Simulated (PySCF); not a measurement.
# LiH (SMILES [LiH]) at PBE0/cc-pVTZ

What is the vertical singlet–triplet gap of LiH at PBE0/cc-pVTZ? Input form: a Python script.

The calculation is run with PySCF 2.14.0.

6 further runs of the same task are left out: 3 that didn't finish, 3 set aside as unsound or not needed.

**1. The system as given**

LiH has 2 atoms, charge 0, and is taken as a singlet. SMILES: `[LiH]`. Geometry: the measured bond length.

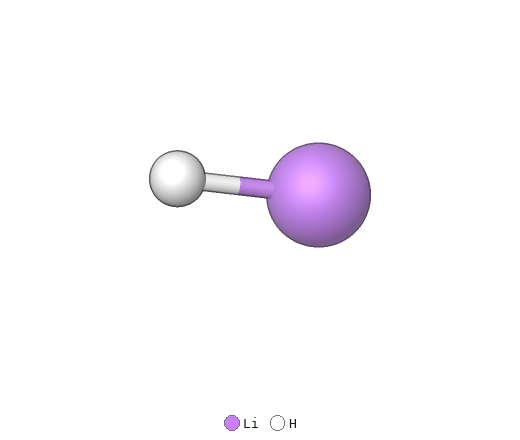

The structure, seen from a chosen angle (lithium purple, hydrogen white).

**2. The energy at PBE0/cc-pVTZ**

The input, calc.py:

```python
from pyscf import gto, dft

mol = gto.Mole()
mol.atom = [
    ('Li', (0.000000, 0.000000, 0.000000)),
    ('H', (0.000000, 0.000000, 1.595700)),
]
mol.basis = 'cc-pvtz'
mol.max_memory = 1860
mol.charge = 0
mol.spin = 0
mol.verbose = 3
mol.build()

ks = dft.RKS(mol)
ks.xc = 'pbe0'
ks.conv_tol = 1e-10
ks.grids.level = 5
ks.kernel()
if not ks.converged:
    ks = ks.newton().run(ks.mo_coeff, ks.mo_occ)

e_tot = ks.e_tot
print('Final energy', e_tot)
```

On the command line:

```console
OMP_NUM_THREADS=1 python calc.py
```

The program printed:

```text
converged SCF energy = -8.05144267678678
Final energy -8.051442676786776
```

Wall time 1.7 s (1 thread of Arm Neoverse V1, shared host); peak memory 0.23 GiB.

**3. The triplet**

The input, mol.xyz:

```xyz
2
HLi
Li     0.000000     0.000000     0.000000
H      0.000000     0.000000     1.595700
```

The input, run.py:

```python
from pyscf import gto, dft

mol = gto.M(
    atom='mol.xyz',
    basis='cc-pvtz',
    verbose=4,
    max_memory=1860,
    spin=2,
    charge=0,
)

mf = dft.UKS(mol, xc='pbe0')
mf.grids.level = 5
mf.conv_tol = 1e-10
mf.kernel()
if not mf.converged:
    mf = mf.newton().run(mf.mo_coeff, mf.mo_occ)

e_tot = mf.e_tot
print('E = %.10f Eh' % e_tot)
```

On the command line:

```console
OMP_NUM_THREADS=1 python run.py
```

The program printed:

```text
PySCF version 2.14.0

[INPUT] num. atoms = 2
[INPUT] num. electrons = 4
[INPUT] charge = 0
[INPUT] spin (= nelec alpha-beta = 2S) = 2
[INPUT] symmetry False subgroup None
[INPUT] Mole.unit = angstrom
[INPUT] Symbol           X                Y                Z      unit          X                Y                Z       unit  Magmom
[INPUT]  1 Li     0.000000000000   0.000000000000   0.000000000000 AA    0.000000000000   0.000000000000   0.000000000000 Bohr   0.0
[INPUT]  2 H      0.000000000000   0.000000000000   1.595700000000 AA    0.000000000000   0.000000000000   3.015435976968 Bohr   0.0

nuclear repulsion = 0.99488101319797
number of shells = 15
number of NR pGTOs = 59
number of NR cGTOs = 44
basis = cc-pvtz
ecp = {}

******** <class 'pyscf.dft.uks.UKS'> ********
method = UKS
initial guess = minao
damping factor = 0
level_shift factor = 0
DIIS = <class 'pyscf.scf.diis.CDIIS'>
diis_start_cycle = 1
diis_space = 8
diis_damp = 0
SCF conv_tol = 1e-10
SCF conv_tol_grad = None
SCF max_cycles = 50
direct_scf = True
direct_scf_tol = 1e-13
number electrons alpha = 3  beta = 1
XC library pyscf.dft.libxc version 7.0.0
    S. Lehtola, C. Steigemann, M. J.T. Oliveira, and M. A.L. Marques.,  SoftwareX 7, 1–5 (2018)
XC functionals = pbe0
radial grids:
    Treutler-Ahlrichs [JCP 102, 346 (1995); DOI:10.1063/1.469408] (M4) radial grids

becke partition: Becke, JCP 88, 2547 (1988); DOI:10.1063/1.454033
pruning grids: <function nwchem_prune>
grids dens level: 5
symmetrized grids: False
atomic radii adjust function: <function treutler_atomic_radii_adjust>
small_rho_cutoff = 0
Set gradient conv threshold to 1e-05
tot grids = 65120
init E= -7.90179829804177
[... the frontier-level lines of each cycle are left out ...]


cycle= 1 E= -7.92939084933665  delta_E= -0.0276  |g|= 0.0797  |ddm|= 0.673
cycle= 2 E= -7.9388338425377  delta_E= -0.00944  |g|= 0.00595  |ddm|= 0.219
cycle= 3 E= -7.93890166215126  delta_E= -6.78e-05  |g|= 0.000929  |ddm|= 0.0318
cycle= 4 E= -7.9389043784894  delta_E= -2.72e-06  |g|= 0.000184  |ddm|= 0.00701
cycle= 5 E= -7.93890450491487  delta_E= -1.26e-07  |g|= 1.53e-05  |ddm|= 0.00172
cycle= 6 E= -7.93890450598395  delta_E= -1.07e-09  |g|= 3.21e-06  |ddm|= 0.00014
cycle= 7 E= -7.93890450603084  delta_E= -4.69e-11  |g|= 5.18e-07  |ddm|= 2.86e-05
Extra cycle  E= -7.93890450603192  delta_E= -1.09e-12  |g|= 1.51e-07  |ddm|= 2.66e-06
converged SCF energy = -7.93890450603192  <S^2> = 2.0000051  2S+1 = 3.0000034
E = -7.9389045060 Eh
```

Wall time 2.4 s (1 thread of Arm Neoverse V1, shared host); peak memory 0.24 GiB.

**4. Outcome**

Level: PBE0/cc-pVTZ.

| quantity | value |
| --- | --- |
| singlet: total energy | -8.05144 Eh |
| singlet: dipole moment | 5.72 D |
| singlet: HOMO energy | -5.44 eV |
| singlet: LUMO energy | -1.08 eV |
| singlet: HOMO–LUMO gap | 4.35 eV |
| triplet: total energy | -7.93890 Eh |
| triplet: dipole moment | 4.19 D |
| triplet: HOMO energy (highest over α and β) | -3.15 eV |
| triplet: LUMO energy (lowest over α and β) | -1.02 eV |
| triplet: ⟨S²⟩ | 2.000 |
| vertical energy of the triplet above the singlet | 3.062 eV |

What this shows: At this shape the triplet lies 3.06 eV (71 kcal/mol) above the singlet.
